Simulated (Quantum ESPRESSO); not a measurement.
# How the atoms of Li₂O vibrate

Li₂O, cubic, space group Fm3̄m (No. 225). Drawn are two of the zone-centre modes. The arrows give direction and relative size of each atom's displacement. Modes computed with vdW-DF-cx in Quantum ESPRESSO (a plane-wave cutoff of 612 eV and 12 × 12 × 12 k-points), at the computed lattice constants.

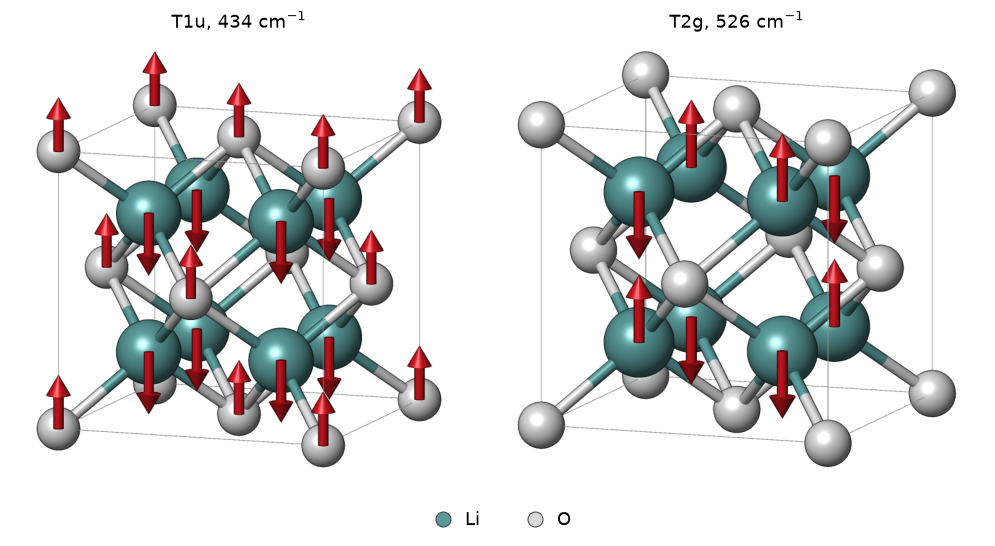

The T1u mode at 434 cm⁻¹ is threefold, so the motion can also point elsewhere; in it Li has 54 % of the kinetic energy. It absorbs infrared light. The T2g mode at 526 cm⁻¹ is threefold, so the motion can also point elsewhere; in it the O atom stays at rest and the Li atoms move. It absorbs no infrared light. For polar vibrations these are the transverse frequencies; the longitudinal partner, which the crystal's own electric field lifts, lies higher.

Wall times in the study that this comes from, which may hold more runs than are used here (vdW-DF-cx, Li2O, 3 atoms, k-mesh 12×12×12, cutoff 45 Ry), on shared hosts:

| program | run | hardware | wall time |
| --- | --- | --- | --- |
| Quantum ESPRESSO's pw.x | SCF | 4 MPI ranks of Arm Neoverse V2 | 19 s |
| Quantum ESPRESSO's ph.x | phonons by linear response | 4 MPI ranks of Arm Neoverse V2 | 1.7 min |
| Quantum ESPRESSO's dynmat.x | zone-centre modes, IR and Raman | 1 thread of Arm Neoverse V2 | 0.47 s |

Each time is that of one step. Some steps read the files of earlier runs, which need not all be listed here.

[This study's Quantum ESPRESSO runs used version 7.5.]
